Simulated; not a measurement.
# Ge on the Ga site in GaBO₃: how the atoms around it move

Ge on the Ga site in GaBO₃, a crystal with space group R3̄c: neutral, in a supercell of 80 atoms whose total spin moment was set to 1 μB. The atoms were relaxed with PBEsol.

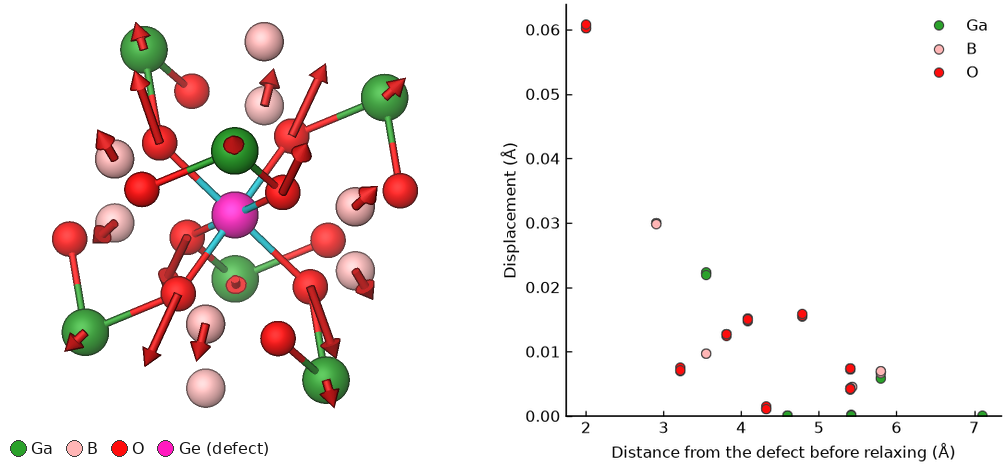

Left: the surroundings of the defect before relaxing, with arrows 25 times as long as the displacements. Right: how far each other atom moves.

The nearest neighbours of the Ge atom are six O. Their distance from it grows from 1.99 to 2.05 Å on average. The largest displacement of another atom is 0.06 Å; beyond 4.6 Å, half the shortest distance between a defect and its periodic image, no atom moves by more than 0.02 Å.

The run (relaxation of atoms, PBEsol, spin-polarised, Ga15GeB16O48, 80 atoms, k-mesh 1×1×1, cutoff 420 eV) took 1.8 min on 4 threads of Arm Neoverse V2, shared host.
